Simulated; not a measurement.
**C (Fd-3m): Ga_C, q = −1**

One charge state (−1) of a substitutional impurity in C (Fd-3m), run in a cell of 128 host atoms with 1 C taken out and 1 Ga put in.

Calculated with an electronic-structure code; plane-wave PAW DFT, PBEsol; relaxation and single points of a defect supercell at fixed charge in a uniform background.

## Step 1: The starting structure

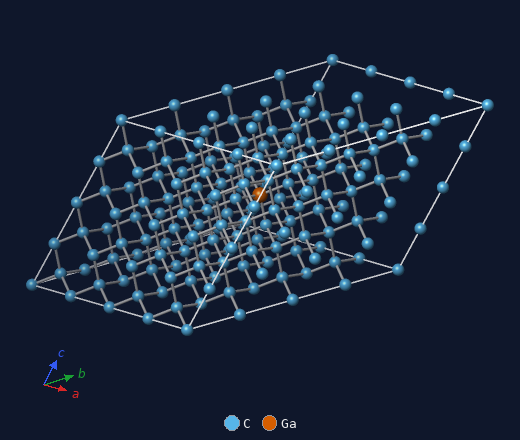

Start, viewed slightly off an axis; carbon blue, gallium orange. Bonds to atoms that aren't drawn are left out. Some periodic images of atoms are drawn too.

The cell holds 128 atoms: 127 C and 1 Ga. Cell: a = 10.052 Å, b = 10.052 Å, c = 10.052 Å, α = 60.0°, β = 60.0°, γ = 60.0°. It derives from C (space group Fd-3m). Nearest the centre at fractional (0.500, 0.500, 0.500): Ga85 at 0.00 Å, C86 at 1.54 Å, C54 at 1.54 Å, C78 at 1.54 Å, C84 at 1.54 Å, C53 at 2.51 Å, C55 at 2.51 Å, C83 at 2.51 Å. The cell carries charge −1.

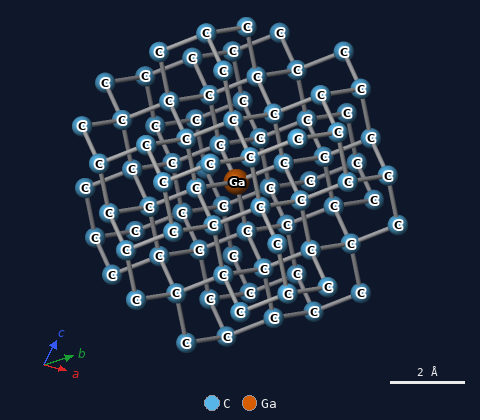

The atoms within 5 Å of the centre.

Screening for the image-charge correction: ε∞ = 5.87, ε0 = 5.87, from a response run on this crystal (DFPT, PBEsol) at that run's own cell.

The cell's shortest repeat is 10.1 Å.

## Step 2: Relaxation, PBEsol

Each atom starts 0.05 Å or so off its site in a random direction: a symmetric start keeps its symmetry, and would miss off-centre moves and Jahn–Teller distortions. Forces are taken at one point at (¼, ¼, ¼). The cell holds 1 electron more than the neutral one, with a uniform background that keeps it neutral on the whole.

Contents of qm1.relax/input.yaml:

```yaml
crystal:
  lattice:
    - [0.0, 7.10752372, 7.10752372]
    - [7.10752372, 0.0, 7.10752372]
    - [7.10752372, 7.10752372, 0.0]
  atoms:
    - { symbol: C, position: [0.0, 0.0, 0.0] }
    - { symbol: C, position: [0.0625, 0.0625, 0.0625] }
[... 19 atom lines left out ...]
    - { symbol: C, position: [0.0625, 0.5625, 0.5625] }
[... 1 atom line left out ...]
    - { symbol: C, position: [0.0625, 0.5625, 0.8125] }
[... 21 atom lines left out ...]
    - { symbol: C, position: [0.3125, 0.3125, 0.5625] }
    - { symbol: C, position: [0.25, 0.25, 0.75] }
    - { symbol: C, position: [0.3125, 0.3125, 0.8125] }
[... 3 atom lines left out ...]
    - { symbol: C, position: [0.3125, 0.5625, 0.3125] }
    - { symbol: C, position: [0.25, 0.5, 0.5] }
    - { symbol: C, position: [0.3125, 0.5625, 0.5625] }
    - { symbol: C, position: [0.25, 0.5, 0.75] }
    - { symbol: C, position: [0.3125, 0.5625, 0.8125] }
[... 2 atom lines left out ...]
    - { symbol: C, position: [0.25, 0.75, 0.25] }
    - { symbol: C, position: [0.3125, 0.8125, 0.3125] }
    - { symbol: C, position: [0.25, 0.75, 0.5] }
    - { symbol: C, position: [0.3125, 0.8125, 0.5625] }
    - { symbol: C, position: [0.25, 0.75, 0.75] }
[... 6 atom lines left out ...]
    - { symbol: C, position: [0.5625, 0.0625, 0.5625] }
[... 1 atom line left out ...]
    - { symbol: C, position: [0.5625, 0.0625, 0.8125] }
[... 3 atom lines left out ...]
    - { symbol: C, position: [0.5625, 0.3125, 0.3125] }
    - { symbol: C, position: [0.5, 0.25, 0.5] }
    - { symbol: C, position: [0.5625, 0.3125, 0.5625] }
    - { symbol: C, position: [0.5, 0.25, 0.75] }
    - { symbol: C, position: [0.5625, 0.3125, 0.8125] }
[... 1 atom line left out ...]
    - { symbol: C, position: [0.5625, 0.5625, 0.0625] }
    - { symbol: C, position: [0.5, 0.5, 0.25] }
    - { symbol: C, position: [0.5625, 0.5625, 0.3125] }
    - { symbol: Ga, position: [0.5, 0.5, 0.5] }
    - { symbol: C, position: [0.5625, 0.5625, 0.5625] }
    - { symbol: C, position: [0.5, 0.5, 0.75] }
    - { symbol: C, position: [0.5625, 0.5625, 0.8125] }
[... 1 atom line left out ...]
    - { symbol: C, position: [0.5625, 0.8125, 0.0625] }
    - { symbol: C, position: [0.5, 0.75, 0.25] }
    - { symbol: C, position: [0.5625, 0.8125, 0.3125] }
    - { symbol: C, position: [0.5, 0.75, 0.5] }
    - { symbol: C, position: [0.5625, 0.8125, 0.5625] }
[... 7 atom lines left out ...]
    - { symbol: C, position: [0.8125, 0.0625, 0.5625] }
[... 4 atom lines left out ...]
    - { symbol: C, position: [0.75, 0.25, 0.25] }
    - { symbol: C, position: [0.8125, 0.3125, 0.3125] }
    - { symbol: C, position: [0.75, 0.25, 0.5] }
    - { symbol: C, position: [0.8125, 0.3125, 0.5625] }
    - { symbol: C, position: [0.75, 0.25, 0.75] }
[... 2 atom lines left out ...]
    - { symbol: C, position: [0.8125, 0.5625, 0.0625] }
    - { symbol: C, position: [0.75, 0.5, 0.25] }
    - { symbol: C, position: [0.8125, 0.5625, 0.3125] }
    - { symbol: C, position: [0.75, 0.5, 0.5] }
[... 5 atom lines left out ...]
    - { symbol: C, position: [0.75, 0.75, 0.25] }
[... 4 atom lines left out ...]
    - { symbol: C, position: [0.8125, 0.8125, 0.8125] }
  host:
    repeats: [4, 4, 4]
    atoms:
      - { symbol: C, position: [0.0, 0.0, 0.0] }
      - { symbol: C, position: [0.25, 0.25, 0.25] }
total_charge: -1
basis:
  ecutwfc: 420
  xc_grid: 2
hamiltonian:
  xc: pbesol
  pseudopotentials: { kind: paw, paw: { folder: soft_1 }, xc_functional: pbe }
kpoints:
  mp_grid: { grid: [1, 1, 1], shift: [0.25, 0.25, 0.25] }
scf:
  occupations: { method: fixed }
  max_iter: 80
output:
  forces: true
  charged_corrections:
    epsilon: 5.87
    static_epsilon: 5.87
    defect_position: [0.5, 0.5, 0.5]
relax:
  f_tol: 0.02
  max_steps: 80
  random_displacement: { amplitude: 0.05, seed: 3442 }
checkpoint:
  write: "../qm1.relax.run"
  compress: false
  write_wavefunctions: true
  write_every: 100000
```

On the command line:

```console
dft run input.yaml --threads 4 --pin off --max-ram 7536MiB --backend cpu --events-out ev --progress --plain --runs-dir out
```

Numbers of over 12 decimals in the logs are rounded to 6 here.

Log:

```text
[... repeated set-up lines and file paths are left out, and long positions are rounded to six places ...]
Engine: dft, aarch64-unknown-linux-gnu
Pseudopotentials: kind: paw
Pseudopotential: C, paw, valence charge 4, recommended cutoff 420 eV (normal), soft_1/C.paw
Pseudopotential: Ga, paw, valence charge 13, recommended cutoff 420 eV (normal), soft_1/Ga.paw
Functional definition: PBEsol
  exchange = pbesol_x
  correlation = pbesol_c
Crystal: 128 atoms, lattice volume = 718.100 Å³
Basis set: ecut = 420 eV, 14163 PW (Γ), exchange–correlation on 144×144×144 points (8 copies of the dense FFT grid, shifted against one another)
Bands: 389, of which v1, the nominal top of the filled ones, is band 261 counted from 1 (260 counted from 0)
Symmetry: 1 space group operations
k-points: 1
Non-local potential: C, projectors of the file, l = 0: 2, l = 1: 2, l = 2: 1
Non-local potential: Ga, projectors of the file, l = 0: 2, l = 1: 2, l = 2: 3, l = 3: 1
PAW form: soft (Blöchl's): semilocal exchange-correlation on the pseudo side does not see the compensation charge
PAW frozen core: C, regenerated for the run's functional, and the local potential with it (the file was generated under x = pbe(κ = 0.804, μ = 0.219515), c = pbe(β = 0.066725))
PAW frozen core: Ga, regenerated for the run's functional, and the local potential with it (the file was generated under x = pbe(κ = 0.804, μ = 0.219515), c = pbe(β = 0.066725))
PAW one-centre angular grid: C, 110 points (default); XC on 64 Gauss nodes
PAW one-centre angular grid: Ga, 590 points (default); XC on 64 Gauss nodes
Initial density: superposition of atomic densities (chi_scale 0.1, normalization cell, long waves kept (reshape's long-wave potential 0.34 eV rms))
Initial wavefunctions: pseudopotential atomic-orbital guess
Functional: x = pbesol(κ = 0.804, μ = 0.123457), c = pbesol(β = 0.046)
SCF iter   1: F=—  HF=-35072.761762 eV  |F-HF|=—  |Δ(HF+E_count)|=         —  Δρ=1.45e-1  dr2=1.27e2  ethr=3.10e-3  ⟨swp⟩=4.0  Hψ=1320  notcnv=0  defer=119
preconditioner: auto → Resta (q_TF=auto, 2.587 Å⁻¹)  ε∞=4.3  [insulator: Δε(μ)=4.525 eV  Ē_g=17.437 eV  n_scr=180 (ndim 8)  ℏωp=31.7 eV  f_vac=0.000  ε∞_Penn≈4.3]
SCF iter   2: F=—  HF=-35039.755455 eV  |F-HF|=—  |Δ(HF+E_count)|=    3.30e1  Δρ=7.70e-2  dr2=3.30e1  ethr=3.10e-3  ⟨swp⟩=3.0  Hψ=670  notcnv=0  defer=124
SCF iter   3: F=—  HF=-35027.968650 eV  |F-HF|=—  |Δ(HF+E_count)|=    1.18e1  Δρ=1.51e-2  dr2=1.35e0  ethr=3.10e-3  ⟨swp⟩=3.0  Hψ=544  notcnv=0  defer=123
SCF iter   4: F=—  HF=-35027.402368 eV  |F-HF|=—  |Δ(HF+E_count)|=   5.66e-1  Δρ=6.95e-3  dr2=1.75e-1  ethr=2.59e-4  ⟨swp⟩=3.0  Hψ=852  notcnv=0  defer=121
SCF iter   5: F=—  HF=-35027.353718 eV  |F-HF|=—  |Δ(HF+E_count)|=   4.87e-2  Δρ=2.19e-3  dr2=1.47e-2  ethr=3.35e-5  ⟨swp⟩=2.0  Hψ=514  notcnv=0  defer=126
SCF iter   6: F=—  HF=-35027.367061 eV  |F-HF|=—  |Δ(HF+E_count)|=   1.33e-2  Δρ=5.80e-4  dr2=1.19e-3  ethr=2.82e-6  ⟨swp⟩=2.0  Hψ=506  notcnv=0  defer=126
SCF iter   7: F=—  HF=-35027.367200 eV  |F-HF|=—  |Δ(HF+E_count)|=   1.39e-4  Δρ=9.77e-5  dr2=3.98e-5  ethr=2.28e-7  ⟨swp⟩=2.0  Hψ=650  notcnv=0  defer=121
SCF iter   8: F=-35027.367224 eV  HF=-35027.367222 eV  |F-HF|=2.05e-6  |Δ(HF+E_count)|=   2.26e-5  Δρ=2.52e-5  dr2=1.69e-6  ethr=1.92e-9  ⟨swp⟩=5.0  Hψ=1135  notcnv=0
SCF 1 converged in 8 iterations: F = -35027.367224 eV  dr2 = 1.69e-6
  greatest PAW one-centre occupation: 1.001 electrons in one spin orbital (limit 2), on the Ga atom at site 84 (counted from 0), in its partial waves of l = 2
relax step   1: F+E_penalty+E_count = -35027.36722424 eV  Δ(F+E_penalty+E_count) = +0.000e0 eV  max|allowed force component| = 1.648e1 eV/Å  Δτ_max = 0.0000 Å  (8 SCF iters, dr2 threshold 1.00e-5 eV, accepted)
[... the SCF cycles and remarks between the steps are left out from here to the last step ...]
relax step   2: F+E_penalty+E_count = -35040.18869860 eV  Δ(F+E_penalty+E_count) = -1.282e1 eV  max|allowed force component| = 6.045e0 eV/Å  Δτ_max = 0.1561 Å  (6 SCF iters, dr2 threshold 1.00e-4 eV, accepted)
relax step   3: F+E_penalty+E_count = -35042.99683245 eV  Δ(F+E_penalty+E_count) = -2.808e0 eV  max|allowed force component| = 3.595e-1 eV/Å  Δτ_max = 0.1173 Å  (6 SCF iters, dr2 threshold 1.00e-4 eV, accepted)
relax step   4: F+E_penalty+E_count = -35043.00863486 eV  Δ(F+E_penalty+E_count) = -1.180e-2 eV  max|allowed force component| = 9.037e-2 eV/Å  Δτ_max = 0.0121 Å  (5 SCF iters, dr2 threshold 8.08e-6 eV, accepted)
relax step   5: F+E_penalty+E_count = -35043.01164513 eV  Δ(F+E_penalty+E_count) = -3.010e-3 eV  max|allowed force component| = 5.017e-2 eV/Å  Δτ_max = 0.0036 Å  (4 SCF iters, dr2 threshold 5.10e-7 eV, accepted)
SCF iter   1: F=—  HF=-35043.013263 eV  |F-HF|=—  |Δ(HF+E_count)|=         —  Δρ=1.76e-4  dr2=1.34e-4  ethr=3.37e-7  ⟨swp⟩=4.0  Hψ=736  notcnv=0  defer=126
SCF iter   2: F=—  HF=-35043.013235 eV  |F-HF|=—  |Δ(HF+E_count)|=   2.84e-5  Δρ=8.78e-5  dr2=2.92e-5  ethr=2.57e-8  ⟨swp⟩=2.0  Hψ=446  notcnv=0  defer=119
SCF iter   3: F=—  HF=-35043.012519 eV  |F-HF|=—  |Δ(HF+E_count)|=   7.16e-4  Δρ=1.11e-5  dr2=5.28e-7  ethr=5.58e-9  ⟨swp⟩=2.0  Hψ=472  notcnv=0  defer=119
SCF iter   4: F=-35043.012518 eV  HF=-35043.012519 eV  |F-HF|=7.85e-8  |Δ(HF+E_count)|=   1.63e-7  Δρ=3.12e-6  dr2=3.99e-8  ethr=1.92e-11  ⟨swp⟩=5.0  Hψ=1135  notcnv=0
SCF 6 converged in 4 iterations: F = -35043.012518 eV  dr2 = 3.99e-8
relax step   6: F+E_penalty+E_count = -35043.01251847 eV  Δ(F+E_penalty+E_count) = -8.733e-4 eV  max|allowed force component| = 1.292e-2 eV/Å  Δτ_max = 0.0017 Å  (4 SCF iters, accepted)
NSCF: frozen V_eff on 1 k-points
the band table was solved once a step of the walk had ended and its energy, with any forces and stress, was formed, with the checks that follow a solve (1836 applications of the Hamiltonian). They found nothing against the state; [...]
SCF converged after 4 iterations
Free energy (F): -35043.012518 eV
Harris-Foulkes:  -35043.012519 eV  (|F-HF|=7.85e-8)
Internal energy: -35043.012518 eV  (E = F + TS)
E sigma→0 (E₀):  -35043.012518 eV
Fermi energy:    14.345724 eV
--- Per-component energies (eV) ---
  E_band       = 2392.755889
  E_kinetic    = 11634.479985
  E_local      = -8333.338162  (includes V_loc(G=0)·N_el)
  E_nonlocal   = 2832.718921
  E_hartree    = 2612.309045
  E_xc         = -6118.607596
  E_vxc        = -7560.231523  (∫ρ·V_xc dr)
  E_paw        = -14160.024289  (= ΣΔE_a)
  E_vpaw       = -1405.485027  (= ΣTr[D̂ρ^β])
  E_aug_tail   = 0.002377  (compensation charges beyond the density's cutoff)
  E_ewald      = -23514.095540
  E_core_change = 3.542741  (= ΣΔE_core)
  E_smearing   = -0.000000  (= −TS)
  E_closure    = 0.000000  (closes the sum)
  E_deformation_potential = -22.058377  (in the stress; not in F)
  Σ components = -35043.012518   (vs F -35043.012518, Δ=0.00e0)
--- Forces (eV/Å), atoms counted from 1 ---
  atom   1  C     -0.00243988     0.00012819    -0.00040525
  atom   2  C      0.00270376     0.00023144     0.00036474
  [... 50 atoms left out ...]
  atom  53  C     -0.00465901    -0.00324762    -0.00029170
  atom  54  C      0.00423716     0.00573615     0.00131847
  atom  55  C     -0.00340792    -0.00010285    -0.00208320
  [... 5 atoms left out ...]
  atom  61  C     -0.00351726    -0.00209141    -0.00151056
  [... 16 atoms left out ...]
  atom  78  C      0.00949966    -0.00162629     0.00603742
  atom  79  C     -0.00469040    -0.00131705    -0.00117208
  [... 4 atoms left out ...]
  atom  84  C      0.01291910     0.00534757    -0.00103144
  atom  85  Ga    -0.00676626    -0.00318598    -0.00204816
  atom  86  C      0.00752976     0.00142734    -0.00061299
  atom  87  C     -0.00328712    -0.00100622    -0.00186786
  [... 41 atoms left out ...]
  max |Σ_I F_I| component: 7.77e-5 eV/Å
--- Charged-cell corrections in eV (Makov–Payne, q = -1.000 e, ε = 5.870) ---
  F (periodic)     = -35043.012518  (uncorrected; the corrections below are reported, never added to it)
  E_corr1          = +0.395605  (monopole, q²α_M/2εL)
  F Makov-Payne    = -35042.616914  (F + E_corr1; no measured alignment; for a localised charge, not one spread in a band: unchecked)
  no potential alignment in this run, which stands beside a crystal: run the host's input off dft write-host-input, and read the two finished runs by dft place-levels (neither reads a slab, a wire or a sheet, whose cell leaves a vacuum)
--- Band table (eV) ---
  k-point 0: bands = ["-7.9438", "-7.0775", "-6.5292", "-6.5291", [... 381 left out ...] "24.5936", "24.6200", "24.6405", "24.6761"]
--- Relaxed structure (6 steps of the walk, 6 accepted, 0 SCFs on fresh bases) ---
  F+E_penalty+E_count = -35043.01251847 eV   max|allowed force component| = 1.292e-2 eV/Å
  atoms:
    - { symbol: C, position: [0.000279, -0.000353, 0.000110] }
    - { symbol: C, position: [0.062846, 0.062205, 0.062671] }
    [... 50 atoms left out ...]
    - { symbol: C, position: [0.244291, 0.501230, 0.501697] }
    - { symbol: C, position: [0.283935, 0.571845, 0.572289] }
    - { symbol: C, position: [0.244003, 0.501271, 0.753128] }
    [... 5 atoms left out ...]
    - { symbol: C, position: [0.244004, 0.752676, 0.501728] }
    [... 16 atoms left out ...]
    - { symbol: C, position: [0.572483, 0.283276, 0.572304] }
    - { symbol: C, position: [0.501895, 0.243369, 0.753141] }
    [... 4 atoms left out ...]
    - { symbol: C, position: [0.572488, 0.571833, 0.283740] }
    - { symbol: Ga, position: [0.500331, 0.499689, 0.500157] }
    - { symbol: C, position: [0.572543, 0.571890, 0.572349] }
    - { symbol: C, position: [0.501917, 0.501283, 0.752914] }
    [... 41 atoms left out ...]
```

It took 98 s on 4 threads of Arm Neoverse V1, shared host; peak memory 1.9 GiB.

The steps of the relaxation:

| step | energy less that of the first step (eV) | largest force component (eV/Å) |
| --- | --- | --- |
| 1 | 0.0000 | 16.4789 |
| 2 | -12.8215 | 6.0453 |
| 3 | -15.6296 | 0.3595 |
| 4 | -15.6414 | 0.0904 |
| 5 | -15.6444 | 0.0502 |
| 6 | -15.6453 | 0.0129 |

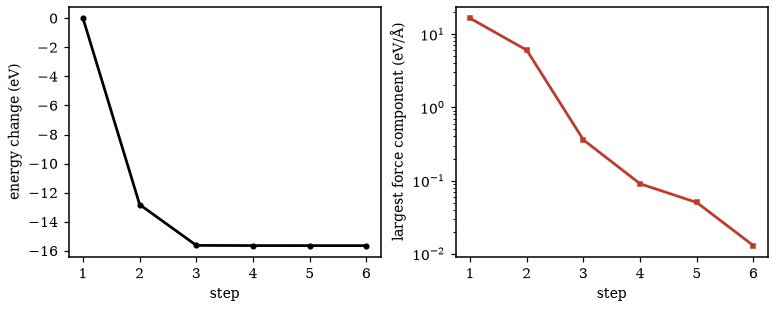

Energy and largest force along the relaxation.

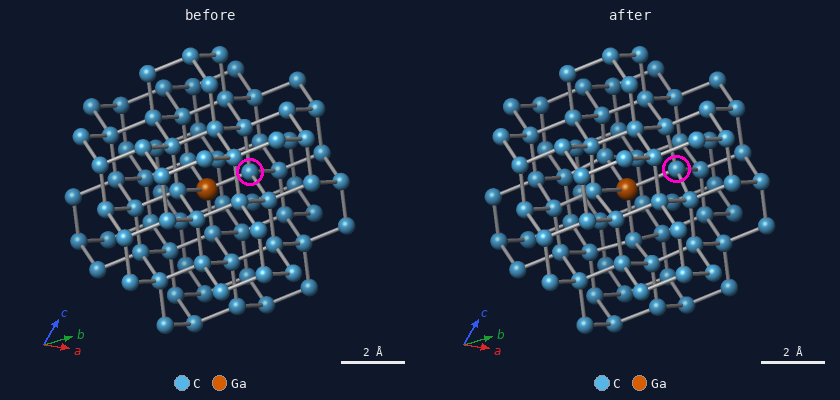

Before and after: the atoms that start within 5 Å of the centre. C86, which moves most, is ringed if it is among them.

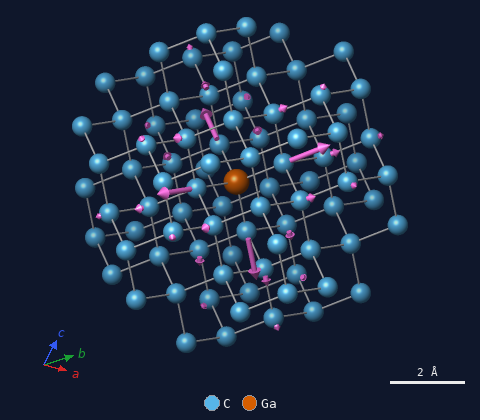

Displacements in the relaxation from the typed sites near the centre, exaggerated, the mean shift taken out; the longest in the cell stands for 0.24 Å.

The atoms that moved most (Å, from the sites as typed, ahead of the random displacement, the mean shift of all atoms taken out):

| atom | dx | dy | dz | length |
| --- | --- | --- | --- | --- |
| C86 | 0.138 | 0.138 | 0.138 | 0.239 |
| C84 | -0.137 | -0.137 | 0.137 | 0.237 |
| C78 | -0.137 | 0.137 | -0.137 | 0.237 |
| C54 | 0.137 | -0.137 | -0.137 | 0.237 |
| C79 | -0.024 | 0.033 | -0.034 | 0.052 |
| C61 | 0.033 | -0.034 | -0.024 | 0.052 |
| C55 | 0.033 | -0.024 | -0.034 | 0.052 |
| C91 | -0.024 | -0.034 | 0.033 | 0.052 |

The largest force component ends at 0.0129 eV/Å, within the tolerance of 0.02 eV/Å. The energy fell by 15.65 eV, counted from the randomly displaced start.

Neighbours of Ga85 at the end:

| atom | distance (Å) |
| --- | --- |
| C54 | 1.776 |
| C78 | 1.776 |
| C84 | 1.776 |
| C86 | 1.778 |
| C117 | 2.557 |
| C87 | 2.557 |
| C93 | 2.557 |
| C77 | 2.558 |
| C83 | 2.558 |
| C53 | 2.558 |
| C115 | 2.560 |
| C109 | 2.560 |
| C55 | 2.560 |
| C79 | 2.560 |
| C91 | 2.560 |
| C61 | 2.560 |

(Continued in part 2 of 2.)

[Logs are printed without paths, hosts, clocks, repeated set-up lines and the standing remarks that a program may print on its own settings, such as how far it seeks lower states.]

[Hosts, paths, dates, database ids (printed as entryN), source tags and the programs' standing remarks are cut or masked in the printed files.]

[A defect's name tells the site on which it was built; relaxed atoms can leave that site.]

[For some hosts the program warned that the k-mesh of the response run may be too coarse for force constants and the static dielectric constant; such warnings are not shown here.]
